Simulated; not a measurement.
# Simulated emission lines of 1T-SnO₂ bilayer

1T-SnO₂ bilayer, with a = 3.231 Å in the plane. An LDA calculation by the program (a plane-wave cutoff of 420 eV and 12 × 12 × 1 k-points). Each emission line was made from the density of states around the emitting atom, broadened by 0.3 eV (Gaussian, full width), by the core hole's lifetime and by 0.05 eV more for each eV of depth, for the lifetime of the hole that is left in the band, without transition matrix elements; energies count from the valence-band top, not from the core level.

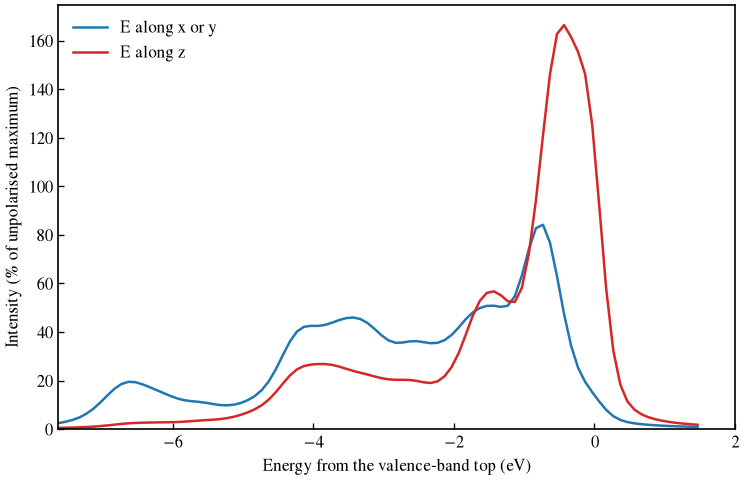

Peaks of over 60 % of a curve's maximum lie at −1.4 and −0.7 eV with E along x or y; −0.4 eV with E along z. The O K line shows p states of O, and light polarised along an axis picks the p orbitals that point along it. The difference between the curves is the anisotropy of these orbitals in the crystal.

The run (SCF, states at listed k-points, fields at the nuclei and DOS, LDA, SnO2, 6 atoms, k-mesh 12×12×1, cutoff 420 eV) took 26 s on 2 threads of Arm Neoverse V1, shared host.
